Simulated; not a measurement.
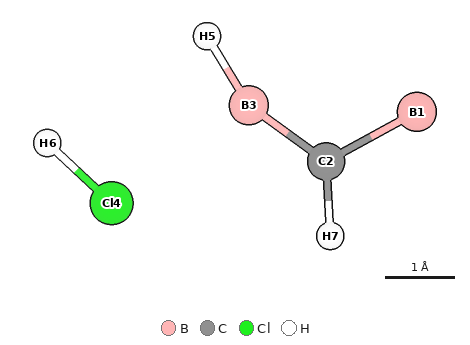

Figure 1. The input geometry (ball-and-stick view, seen on its broad side; atoms are numbered from 1 in the order of the input).

## Single-point calculation, with input and output: CH3B2Cl

System: CH3B2Cl.
Method: RKS PBE-D4/def2-TZVPP.

The geometry comes from this level: PBE0-D4/def2-TZVP.

**The input**
```yaml
crystal:
  periodic: [false, false, false]
  atoms:
    - {symbol: B, position_ang: [0.399387, -2.440905, 0.732550]}
    - {symbol: C, position_ang: [0.289498, -0.939105, 0.771658]}
    - {symbol: B, position_ang: [-0.090609, -0.335042, -0.424037]}
    - {symbol: Cl, position_ang: [-0.190369, 2.092710, -0.078962]}
    - {symbol: H, position_ang: [-0.408899, -0.275651, -1.554948]}
    - {symbol: H, position_ang: [-0.545465, 2.502488, -1.242232]}
    - {symbol: H, position_ang: [0.518020, -0.479571, 1.729580]}
basis:
  gaussian: {orbitals: def2-TZVPP}
hamiltonian: {xc: pbe, dispersion: d4}
```

Run as:
```bash
dft run in.yaml --threads 2 --pin off --events-out ev --progress --plain --max-ram 4352MiB
```

**What the program printed**
```
Functional definition: PBE
  name "PBE"
  cite "Perdew, Burke & Ernzerhof, Phys. Rev. Lett. 77, 3865 (1996) doi:10.1103/PhysRevLett.77.3865"
  parent pbe
  parameter kappa = 0.804
  parameter beta = 0.06672455060314922
  exchange = pbe_x(kappa = kappa, mu = beta*pi^2/3)
  correlation = pbe_c(beta = beta)
989 factors; their error is unknown
mean field evaluation 1: about -14936.2236 eV, gradient 7.0e1 eV
mean field evaluation 2: about -14856.1696 eV, gradient 1.3e2 eV
mean field evaluation 4: about -14947.0409 eV, gradient 2.2e1 eV
mean field evaluation 8: about -14948.6206 eV, gradient 5.3e-1 eV
mean field evaluation 16: about -14948.6039 eV, gradient 7.6e-4 eV
mean field -14948.60391030 eV, -549.3510611760 hartree, gradient 6.4e-5 eV, S^2 0.000000; 0 other end points of the search recorded, 0 dependent functions left out
reference -14948.60395275 eV, -549.3510627359 hartree; 18, 18 occupied and 159, 159 virtual orbitals, 989 factors
Total energy: -14948.74835089 eV, -549.3563692695 hartree
```

**Key numbers**

```tsv
quantity	value
outcome	converged
total energy	−14948.7484 eV
mean-field energy	−14948.6040 eV
dispersion energy	−0.1444 eV
SCF solution under orbital rotations	stable
hardware	2 threads of Intel Xeon, 15 GiB of memory available, shared host
wall time	1.3 s (CPU time 2.3 s)
peak memory	0.37 GiB
```
